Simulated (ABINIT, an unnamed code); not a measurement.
# MgF2 (Sellaite): G0W0 on several meshes in ABINIT

Aim: the GW shift of MgF2 (Sellaite) against the k mesh.

Method: PBEsol and many-body steps on it, plane waves, in ABINIT 10.8.3.

### Step 1. Set-up

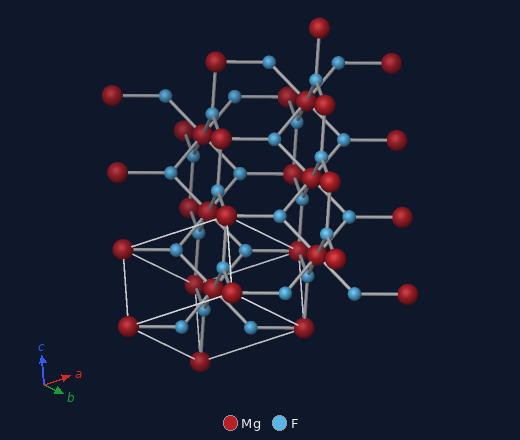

Start, viewed from a free direction; magnesium red, fluorine blue. 2×1×3 cells are drawn. Some periodic images of atoms are drawn too.

As a file:

```cif
data_structure
_symmetry_space_group_name_H-M 'P 1'
_symmetry_Int_Tables_number 1
_cell_length_a 4.6250
_cell_length_b 4.6250
_cell_length_c 3.0520
_cell_angle_alpha 90.000
_cell_angle_beta 90.000
_cell_angle_gamma 90.000
_cell_volume 65.28
loop_
_atom_site_label
_atom_site_type_symbol
_atom_site_fract_x
_atom_site_fract_y
_atom_site_fract_z
_atom_site_occupancy
Mg1 Mg 0.00000 0.00000 0.00000 1
Mg2 Mg 0.50000 0.50000 0.50000 1
F3 F 0.30300 0.30300 0.00000 1
F4 F 0.19700 0.80300 0.50000 1
F5 F 0.69700 0.69700 0.00000 1
F6 F 0.80300 0.19700 0.50000 1
```

The cell and positions come from the Crystallography Open Database and are kept as given unless a step says otherwise.

### Step 2. Empty states on the mesh, 2×2×4 mesh, 138 bands

This step: ABINIT 10.8.3; DFT, PBEsol, plane waves, norm-conserving pseudopotentials.

The sums over transitions need many empty states on a uniform mesh; this step solves for them.

Contents of run.abi:

```
acell 3*1.0 Angstrom
rprim 
  4.625000000000 0.000000000000 0.000000000000
  0.000000000000 4.625000000000 0.000000000000
  0.000000000000 0.000000000000 3.052000000000
ntypat 2
znucl 12 9
natom 6
typat 1 1 2 2 2 2
xred 
  0.000000000000 0.000000000000 0.000000000000
  0.500000000000 0.500000000000 0.500000000000
  0.303000000000 0.303000000000 0.000000000000
  0.197000000000 0.803000000000 0.500000000000
  0.697000000000 0.697000000000 0.000000000000
  0.803000000000 0.197000000000 0.500000000000
pp_dirpath "pseudos"
pseudos "Mg.upf, F.upf"
ecut 38
ngkpt 2 2 4
nshiftk 1
shiftk 0 0 0
kptopt 1
chksymbreak 0
irdden 1
istwfk *1
nband 138
prtvol 0
optdriver 6
gwr_task "HDIAGO"
paral_kgb 0
occopt 1
indata_prefix "in"
outdata_prefix "out"
tmpdata_prefix "tmp"
```

Command:

```sh
> OMP_NUM_THREADS=1 mpirun -n 4 abinit run.abi > log
```

Numbers of over 12 decimals in the logs are rounded to 6 here.

The log of the run:

```text
.Version 10.8.3 of ABINIT. v10.8.2 released Aug 2026.

 Symmetries : space group P4_2/m n m (#136); Bravais tP (primitive tetrag.)
[... echo of the input left out ...]
== DATASET  1 ==================================================================
-   mpi_nproc: 4, omp_nthreads: 1 (-1 if OMP is not activated)

--- !DatasetInfo
iteration_state: {dtset: 1, }
dimensions: {natom: 6, nkpt: 9, mband: 138, nsppol: 1, nspinor: 1, nspden: 1, mpw: 4960, }
cutoff_energies: {ecut:  38.0, pawecutdg:  -1.0, }
[...]
Direct band gap semiconductor
 Fundamental gap:     6.970 (eV)
   VBM:    -0.021 (eV) at k: [ 0.0000E+00,  0.0000E+00,  0.0000E+00]
   CBM:     6.950 (eV) at k: [ 0.0000E+00,  0.0000E+00,  0.0000E+00]
 Direct gap:         6.970 (eV) at k: [ 0.0000E+00,  0.0000E+00,  0.0000E+00]

== END DATASET(S) ==============================================================
================================================================================

 -outvars: echo values of variables after computation  --------
           etotal      0.0000000000E+00
            nband         138
             nkpt           9
          spgroup         136
 [... the other variables as echoed above ...]

 Calculation completed.
```

Run time: 5.8 min. Hardware: 4 MPI ranks of Arm Neoverse N1, shared host; peak memory 5.4 GiB.

Numbers from this step:

| Property | Result |
| --- | --- |
| gap | 6.970 eV |
| k of the valence top | 0, 0, 0 |
| k of the conduction bottom | 0, 0, 0 |
| least direct gap | 6.970 eV |
| k points computed | 9 |
| lowest point of the top converged band, above the valence top | 76.0978 eV |

On this mesh the gap is 6.970 eV.

The density comes from a self-consistent run that is not shown.

### Step 3. Screening, 2×2×4 mesh, 67 bands, screening to 114.3 eV

The RPA dielectric matrix is built and inverted for each q.

This step: RPA screening on PBEsol, plane waves, norm-conserving pseudopotentials.

Changes to run.abi since step 2:

```diff
@@ -24,10 +24,11 @@
 chksymbreak 0
-irdden 1
 istwfk *1
-nband 138
-prtvol 0
-optdriver 6
-gwr_task "HDIAGO"
-paral_kgb 0
 occopt 1
+irdwfk 1
+optdriver 3
+nband 67
+ecuteps 4.2
+inclvkb 2
+awtr 1
+symchi 1
 indata_prefix "in"
```

The log of the run:

```text
.Version 10.8.3 of ABINIT. v10.8.2 released Aug 2026.

 Symmetries : space group P4_2/m n m (#136); Bravais tP (primitive tetrag.)
[... echo of the input left out ...]
== DATASET  1 ==================================================================
-   mpi_nproc: 4, omp_nthreads: 1 (-1 if OMP is not activated)

--- !DatasetInfo
iteration_state: {dtset: 1, }
dimensions: {natom: 6, nkpt: 9, mband: 67, nsppol: 1, nspinor: 1, nspden: 1, mpw: 4960, }
cutoff_energies: {ecut:  38.0, pawecutdg:  -1.0, }
electrons: {nelect:   4.80000000E+01, charge:   0.00000000E+00, occopt:   1.00000000E+00, tsmear:   1.00000000E-02, }

 SCREENING: Calculation of the susceptibility and dielectric matrices

 Based on a program developped by R.W. Godby, V. Olevano, G. Onida, and L. Reining.
 Incorporated in ABINIT by V. Olevano, G.-M. Rignanese, and M. Torrent.
.Using double precision arithmetic ; gwpc =  8

[... cell and pseudopotentials left out ...]
--------------------------------------------------------------------------------

 ==== K-mesh for the wavefunctions ====
 Number of points in the irreducible wedge :     9
[... list of points left out ...]
 Together with 16 symmetry operations and time-reversal symmetry
 yields    16 points in the full Brillouin Zone.

 ==== Q-mesh for the screening function ====
 Number of points in the irreducible wedge :     9
[... list of points left out ...]
 Together with 16 symmetry operations and time-reversal symmetry
 yields    16 points in the full Brillouin Zone.

 setmesh: FFT mesh size selected  =    36x   36x   24
          total number of points  =        31104

 vcoul_init : cutoff-mode = AUXILIARY_FUNCTION
 q-points for optical limit:   1
     1)      0.000010    0.000020    0.000030

- screening: taking advantage of time-reversal symmetry
- Maximum band index for partially occupied states nbvw = 24
- Remaining bands to be divided among processors   nbcw = 43
- Number of bands treated by each node ~10

 Number of electrons calculated from density =   48.0000; Expected =   48.0000
 average of density, n =  0.108952
 r_s =    1.2988
 omega_plasma =   31.8401 [eV]

 calculating chi0 at frequencies [eV] :
  1    0.000000E+00    0.000000E+00
  2    0.000000E+00    3.184006E+01

--------------------------------------------------------------------------------
  q-point number  1        q = ( 0.000000, 0.000000, 0.000000) [r.l.u.]
--------------------------------------------------------------------------------
[... chi0 elements left out ...]
 For q-point:  0.000010 0.000020 0.000030
  dielectric constant =   1.9492
  dielectric constant without local fields =   2.0268

  Average fulfillment of the sum rule on Im[epsilon] for q-point    1 :     27.93  [%]
[... wings left out ...]
  q-point number  2        q = ( 0.500000, 0.000000, 0.000000) [r.l.u.]
--------------------------------------------------------------------------------
[... chi0 elements left out ...]
  Average fulfillment of the sum rule on Im[epsilon] for q-point    2 :     35.57  [%]

 [... 7 further q-points ...]
```

Run time: 37 s. Hardware: 4 MPI ranks; peak memory 1.1 GiB; 2.4 min of CPU time.

This step gave:

```
ε∞ with local fields, on this mesh, along the program's q direction : 1.949
the same without local fields                                       : 2.027
plasma frequency                                                    : 31.84 eV
plane waves in the screening matrix                                 : 181
```

Local fields lower ε∞ by 4 %. On a Γ-centred mesh this coarse the value itself is usually too large, while a short band sum pulls it down.

### Step 4. 2×2×4

The self-energy is evaluated for the states that the input lists, and the levels follow from it, in one-shot runs by the linearised quasiparticle equation.

This step: G0W0 on PBEsol, plane waves, norm-conserving pseudopotentials.

Changes to run.abi since step 3:

```diff
@@ -27,8 +27,15 @@
 irdwfk 1
-optdriver 3
+optdriver 4
 nband 67
+gwcalctyp 0
+ecutsigx 38
+symsigma 1
+nkptgw 1
+kptgw 
+  0.0000000000 0.0000000000 0.0000000000
+bdgw 
+  22 27
 ecuteps 4.2
-inclvkb 2
-awtr 1
-symchi 1
+irdscr 1
+ppmodel 1
 indata_prefix "in"
```

The log of the run:

```text
.Version 10.8.3 of ABINIT. v10.8.2 released Aug 2026.

 Symmetries : space group P4_2/m n m (#136); Bravais tP (primitive tetrag.)
[... echo of the input left out ...]
== DATASET  1 ==================================================================
-   mpi_nproc: 4, omp_nthreads: 1 (-1 if OMP is not activated)

--- !DatasetInfo
iteration_state: {dtset: 1, }
dimensions: {natom: 6, nkpt: 9, mband: 67, nsppol: 1, nspinor: 1, nspden: 1, mpw: 4960, }
cutoff_energies: {ecut:  38.0, pawecutdg:  -1.0, }
electrons: {nelect:   4.80000000E+01, charge:   0.00000000E+00, occopt:   1.00000000E+00, tsmear:   1.00000000E-02, }

 SIGMA: Calculation of the GW corrections

 Based on a program developped by R.W. Godby, V. Olevano, G. Onida, and L. Reining.
 Incorporated in ABINIT by V. Olevano, G.-M. Rignanese, and M. Torrent.
.Using double precision arithmetic ; gwpc =  8

[... cell and pseudopotentials left out ...]
--------------------------------------------------------------------------------

 ==== K-mesh for the wavefunctions ====
 Number of points in the irreducible wedge :     9
[... list of points left out ...]
 Together with 16 symmetry operations and time-reversal symmetry
 yields    16 points in the full Brillouin Zone.

 ==== Q-mesh for screening function ====
 Number of points in the irreducible wedge :     9
[... list of points left out ...]
 Together with 16 symmetry operations and time-reversal symmetry
 yields    16 points in the full Brillouin Zone.

 vcoul_init : cutoff-mode = AUXILIARY_FUNCTION
 q-points for optical limit:   1
     1)      0.000010    0.000020    0.000030
 setmesh: FFT mesh size selected  =    50x   50x   36
          total number of points  =        90000

 Number of electrons calculated from density =   48.0000; Expected =   48.0000
 average of density, n =  0.108952
 r_s =    1.2988
 omega_plasma =   31.8401 [eV]

 === KS Band Gaps ===
  >>>> For spin  1
   Minimum direct gap =   6.9702 [eV], located at k-point      :   0.0000  0.0000  0.0000
   Fundamental gap    =   6.9702 [eV], Top of valence bands at :   0.0000  0.0000  0.0000
                                       Bottom of conduction at :   0.0000  0.0000  0.0000
 SIGMA fundamental parameters:
 PLASMON POLE MODEL  1
 number of plane-waves for SigmaX                 4905
 number of plane-waves for SigmaC and W            181
 number of plane-waves for wavefunctions          4905
 number of bands                                    67
 number of independent spin polarizations            1
 number of spinorial components                      1
 number of k-points in IBZ                           9
 number of q-points in IBZ                           9
 number of symmetry operations                      16
 number of k-points in BZ                           16
 number of q-points in BZ                           16
 number of frequencies for dSigma/dE                 9
 frequency step for dSigma/dE [eV]                0.25
 number of omega for Sigma on real axis              0
 max omega for Sigma on real axis  [eV]           0.00
 zcut for avoiding poles [eV]                     0.10

 EPSILON^-1 parameters (SCR file):
 dimension of the eps^-1 matrix on file            181
 dimension of the eps^-1 matrix used               181
 number of plane-waves for wavefunctions          4905
 number of bands                                    67
 number of q-points in IBZ                           9
 number of frequencies                               2
 number of real frequencies                          1
 number of imag frequencies                          1

 matrix elements of self-energy operator (all in [eV])

 Perturbative Calculation

--- !SelfEnergy_ee
iteration_state: {dtset: 1, }
kpoint     : [   0.000,    0.000,    0.000, ]
spin       : 1
KS_gap     :    6.970
QP_gap     :   11.370
Delta_QP_KS:    4.400
data: !SigmaeeData |
     Band     E0 <VxcDFT>   SigX SigC(E0)      Z dSigC/dE  Sig(E)    E-E0       E
       22  -0.351 -22.895 -30.677   4.927   0.834  -0.199 -25.275  -2.380  -2.731
       23  -0.351 -22.895 -30.677   4.927   0.834  -0.199 -25.275  -2.380  -2.731
       24  -0.021 -22.939 -30.833   5.026   0.833  -0.201 -25.326  -2.387  -2.408
       25   6.950 -11.307  -6.574  -2.497   0.900  -0.111  -9.294   2.013   8.962
       26  12.066 -10.490  -5.054  -2.735   0.899  -0.112  -8.062   2.428  14.494
       27  12.066 -10.490  -5.054  -2.735   0.899  -0.112  -8.062   2.428  14.494

== END DATASET(S) ==============================================================
================================================================================

 -outvars: echo values of variables after computation  --------
           etotal      0.0000000000E+00
            nband          67
             nkpt           9
          spgroup         136
 [... the other variables as echoed above ...]

 Calculation completed.
```

The job ended after 6.7 s (4 MPI ranks; peak memory 0.81 GiB; 27 s of CPU time).

This step gave:

- G0W0 gap on the points computed: 11.37 eV
- starting gap on the mesh: 6.970 eV
- k of the valence top: 0, 0, 0
- k of the conduction bottom: 0, 0, 0
- Z at the valence top: 0.833
- Z at the conduction bottom: 0.9
- least direct G0W0 gap on the computed points: 11.37 eV

The gap on the mesh goes from 6.97 eV to 11.37 eV, a correction of +4.40 eV.

### Step 5. Empty states on the mesh, 2×2×2 mesh, 73 bands

This step: DFT, PBEsol, plane waves, norm-conserving pseudopotentials.

Changes to run.abi since step 4:

```diff
@@ -19,3 +19,3 @@
 ecut 38
-ngkpt 2 2 4
+ngkpt 2 2 2
 nshiftk 1
@@ -24,18 +24,10 @@
 chksymbreak 0
+iscf -2
+irdden 1
 istwfk *1
-occopt 1
-irdwfk 1
-optdriver 4
-nband 67
-gwcalctyp 0
-ecutsigx 38
-symsigma 1
-nkptgw 1
-kptgw 
-  0.0000000000 0.0000000000 0.0000000000
-bdgw 
-  22 27
-ecuteps 4.2
-irdscr 1
-ppmodel 1
+nband 73
+nbdbuf 6
+tolwfr 1e-09
+nstep 60
+prtvol 0
 indata_prefix "in"
```

The log of the run:

```text
.Version 10.8.3 of ABINIT. v10.8.2 released Aug 2026.

 Symmetries : space group P4_2/m n m (#136); Bravais tP (primitive tetrag.)
[... echo of the input left out ...]
== DATASET  1 ==================================================================
-   mpi_nproc: 4, omp_nthreads: 1 (-1 if OMP is not activated)

--- !DatasetInfo
iteration_state: {dtset: 1, }
dimensions: {natom: 6, nkpt: 6, mband: 73, nsppol: 1, nspinor: 1, nspden: 1, mpw: 4960, }
cutoff_energies: {ecut:  38.0, pawecutdg:  -1.0, }
[...]
1.38511    1.40634    1.40634    1.42326    1.42898    1.47121    1.48421    1.49735
   1.50488    1.50488    1.52861    1.58816    1.58816    1.67971    1.71176    1.75500
   1.75589
 prteigrs : prtvol=0 or 1, do not print more k-points.

== END DATASET(S) ==============================================================
================================================================================

 -outvars: echo values of variables after computation  --------
            nband          73
             nkpt           6
          spgroup         136
 [... the other variables as echoed above ...]

 Calculation completed.
```

Wall time 24 s (4 MPI ranks); peak memory 0.3 GiB.

Numbers from this step:

- gap: 6.970 eV
- k of the valence top: 0, 0, 0
- k of the conduction bottom: 0, 0, 0
- least direct gap: 6.970 eV
- k points computed: 6
- lowest point of the top converged band, above the valence top: 41.62 eV

On this mesh the gap is 6.970 eV.

### Step 6. Screening, 2×2×2 mesh, 67 bands, screening to 114.3 eV

This step: RPA screening on PBEsol, plane waves, norm-conserving pseudopotentials.

Changes to run.abi since step 5:

```diff
@@ -24,10 +24,11 @@
 chksymbreak 0
-iscf -2
-irdden 1
 istwfk *1
-nband 73
-nbdbuf 6
-tolwfr 1e-09
-nstep 60
-prtvol 0
+occopt 1
+irdwfk 1
+optdriver 3
+nband 67
+ecuteps 4.2
+inclvkb 2
+awtr 1
+symchi 1
 indata_prefix "in"
```

The log of the run:

```text
.Version 10.8.3 of ABINIT. v10.8.2 released Aug 2026.

 Symmetries : space group P4_2/m n m (#136); Bravais tP (primitive tetrag.)
[... echo of the input left out ...]
== DATASET  1 ==================================================================
-   mpi_nproc: 4, omp_nthreads: 1 (-1 if OMP is not activated)

--- !DatasetInfo
iteration_state: {dtset: 1, }
dimensions: {natom: 6, nkpt: 6, mband: 67, nsppol: 1, nspinor: 1, nspden: 1, mpw: 4960, }
cutoff_energies: {ecut:  38.0, pawecutdg:  -1.0, }
electrons: {nelect:   4.80000000E+01, charge:   0.00000000E+00, occopt:   1.00000000E+00, tsmear:   1.00000000E-02, }

 SCREENING: Calculation of the susceptibility and dielectric matrices

 Based on a program developped by R.W. Godby, V. Olevano, G. Onida, and L. Reining.
 Incorporated in ABINIT by V. Olevano, G.-M. Rignanese, and M. Torrent.
.Using double precision arithmetic ; gwpc =  8

[... cell and pseudopotentials left out ...]
--------------------------------------------------------------------------------

 ==== K-mesh for the wavefunctions ====
 Number of points in the irreducible wedge :     6
[... list of points left out ...]
 Together with 16 symmetry operations and time-reversal symmetry
 yields     8 points in the full Brillouin Zone.

 ==== Q-mesh for the screening function ====
 Number of points in the irreducible wedge :     6
[... list of points left out ...]
 Together with 16 symmetry operations and time-reversal symmetry
 yields     8 points in the full Brillouin Zone.

 setmesh: FFT mesh size selected  =    36x   36x   24
          total number of points  =        31104

 vcoul_init : cutoff-mode = AUXILIARY_FUNCTION
 q-points for optical limit:   1
     1)      0.000010    0.000020    0.000030

- screening: taking advantage of time-reversal symmetry
- Maximum band index for partially occupied states nbvw = 24
- Remaining bands to be divided among processors   nbcw = 43
- Number of bands treated by each node ~10

 Number of electrons calculated from density =   48.0000; Expected =   48.0000
 average of density, n =  0.108952
 r_s =    1.2988
 omega_plasma =   31.8401 [eV]

 calculating chi0 at frequencies [eV] :
  1    0.000000E+00    0.000000E+00
  2    0.000000E+00    3.184006E+01

--------------------------------------------------------------------------------
  q-point number  1        q = ( 0.000000, 0.000000, 0.000000) [r.l.u.]
--------------------------------------------------------------------------------
[... chi0 elements left out ...]
 For q-point:  0.000010 0.000020 0.000030
  dielectric constant =   2.0501
  dielectric constant without local fields =   2.1332

  Average fulfillment of the sum rule on Im[epsilon] for q-point    1 :     27.99  [%]
[... wings left out ...]
  q-point number  2        q = ( 0.500000, 0.000000, 0.000000) [r.l.u.]
--------------------------------------------------------------------------------
[... chi0 elements left out ...]
  Average fulfillment of the sum rule on Im[epsilon] for q-point    2 :     35.66  [%]

 [... 4 further q-points ...]
```

Run time: 18 s. Hardware: 4 MPI ranks; peak memory 0.79 GiB; 74 s of CPU time.

This step gave:

```yaml
eps_infinity_with_local_fields_on_this_mesh_along_the_program_s_q_direction: 2.050
the_same_without_local_fields: 2.133
plasma_frequency: 31.84 eV
plane_waves_in_the_screening_matrix: 181
```

(Continued in part 2 of 2.)

[Paths, hosts, dates, memory and timing lines, banners, echoed tables and standing remarks are left out of the program output.]

[Logs are printed without paths, hosts, clocks, repeated set-up lines and the standing remarks that a program may print on its own settings, such as how far it seeks lower states.]

[Runs of the session that timed out or met a known fault of the program may be left out.]

[Hosts, paths, dates, database ids (printed as entryN), source tags and the programs' standing remarks are cut or masked in the printed files.]

[G0W0 gaps are taken among the corrected bands and points alone; a level outside them can change the order at an edge.]

[Where the unnamed code stands beside ABINIT at settings called matched, ABINIT's density can come from a denser mesh and the files from another edition; pairs whose starting gaps differed by over 0.03 eV were left out, so agreement reads better than it is.]
